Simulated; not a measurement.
**Run report: HgCl$_{2}$, single-point calculation**

- system: HgCl$_{2}$
- method: RKS wB97X-V/def2-TZVP

The geometry comes from this level: PBE0-D4/def2-TZVP.

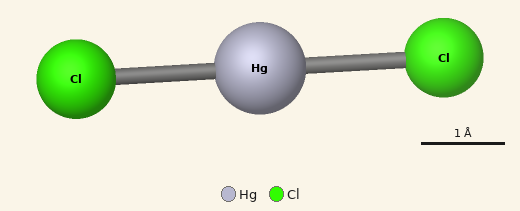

Fig. 1: The input geometry (ball-and-stick view, seen at an oblique angle). Sticks mark near contacts.

**Key numbers**

| quantity | value |
| --- | --- |
| outcome | converged |
| total energy | −29219.9906 eV |
| SCF solution under orbital rotations | stable |
| HOMO | −11.31 eV |
| LUMO | −0.15 eV |
| hardware | 4 threads of Arm Neoverse V2, 23 GiB of memory available, shared host |
| wall time | 2.3 s (CPU time 8.3 s) |
| peak memory | 0.28 GiB |

**Input file**
```yaml
crystal:
  periodic: [false, false, false]
  atoms:
    - {symbol: Hg, position_ang: [-0.000013, -0.000596, 0.000637]}
    - {symbol: Cl, position_ang: [-1.938062, 0.869333, 0.762439]}
    - {symbol: Cl, position_ang: [1.938085, -0.868737, -0.763076]}
basis:
  gaussian: {orbitals: def2-TZVP, initial_orbitals: start.molden}
hamiltonian: {xc: {name: wB97X-V}}
scf: {omitted_lower_state_checks: [starts]}
output: {orbitals: {seedname: orbitals}}
```

Launch command:
```bash
dft run in.yaml --threads 4 --pin off --events-out ev --progress --plain --max-ram 3916MiB
```

**Output**
```
Functional definition: wB97X-V
  name "wB97X-V"
  cite "Mardirossian & Head-Gordon, Phys. Chem. Chem. Phys. 16, 9904 (2014) doi:10.1039/C3CP54374A"
  cite "Becke, J. Chem. Phys. 107, 8554 (1997) doi:10.1063/1.475007"
  cite "Vydrov & Van Voorhis, J. Chem. Phys. 133, 244103 (2010) doi:10.1063/1.3521275"
  parameter omega = 0.3/bohr
  parameter cx = 0.167
  parameter cx1 = 0.603
  parameter cx2 = 1.194
  parameter css0 = 0.556
  parameter css1 = -0.257
  parameter cos0 = 1.219
  parameter cos1 = -1.850
  parameter b = 6.0
  parameter c = 0.01
  exchange = spin_sum(e_x_unif_sr(omega)*poly(b97_u_x, 1 - cx, cx1, cx2)) + cx*exact_x_sr(omega) + exact_x_lr(omega)
  correlation = spin_sum(e_c_pw_same_spin*poly(b97_u_same, css0, css1))
      + integral(e_c_pw_opposite_spin*poly(b97_u_opposite, cos0, cos1)) + vv10(b, c)
these checks for a lower state are left out or cut short: starts
934 factors; their error is unknown
159 factors; integrals over basis functions are off by at most 5.2e-5 eV
mean field evaluation 1: about -29219.8661 eV, gradient 4.9e0 eV
mean field evaluation 2: about -29219.9176 eV, gradient 6.4e-2 eV
mean field evaluation 4: about -29219.9906 eV, gradient 6.2e-5 eV
mean field -29219.99059616 eV, -1073.8148483878 hartree, gradient 6.8e-5 eV, S^2 0.000000; 0 other end points of the search recorded, 0 dependent functions left out
reference -29219.99059408 eV, -1073.8148483114 hartree; 27, 27 occupied and 90, 90 virtual orbitals, 934 factors
Total energy: -29219.99059408 eV, -1073.8148483114 hartree
Checks for a lower state left out: starts
```

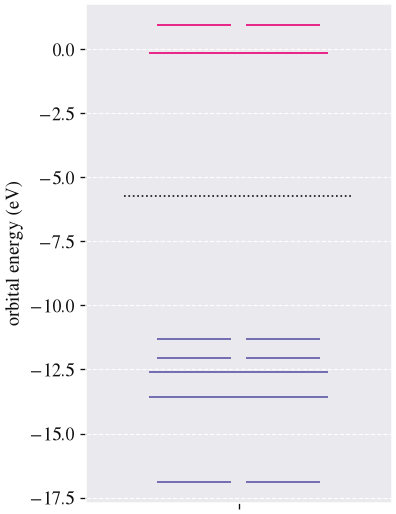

Fig. 2: Orbital energies near the frontier; the dotted line parts filled from empty levels, and levels within 0.02 eV of each other stand side by side. Highest filled −11.31 eV, lowest empty −0.15 eV, 11.16 eV apart.
